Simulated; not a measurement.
# X-ray emission from the valence band of YIn₃

YIn₃ in the cubic space group Pm3̄m, a = 4.600 Å. An LDA calculation by the program (a plane-wave cutoff of 420 eV and 8 × 8 × 8 k-points); the density of states was taken on 10 × 10 × 10 k-points. Each emission line was made from the density of states around the emitting atom, broadened by 0.8 eV (Gaussian, full width), by the core hole's lifetime and by 0.05 eV more for each eV of depth, for the lifetime of the hole that is left in the band, without transition matrix elements; energies count from the Fermi level, not from the core level.

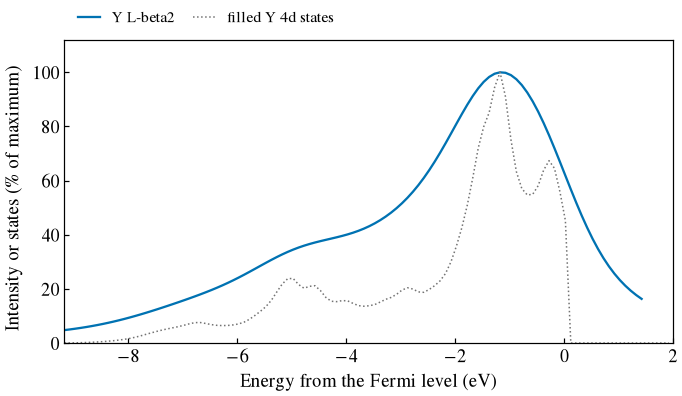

The maximum: Y L-beta2 at −1.1 eV. Each line shows only some of the states around its own atom: Y L-beta2 the d states of Y.

The run has no spin–orbit coupling, which matters for In.

The run (SCF, states at listed k-points, bands and DOS, LDA, YIn3, 4 atoms, k-mesh 8×8×8, cutoff 420 eV, dense mesh 10×10×10) took 4.6 s on 4 threads of Intel Xeon 6975P-C (Granite Rapids), shared host.
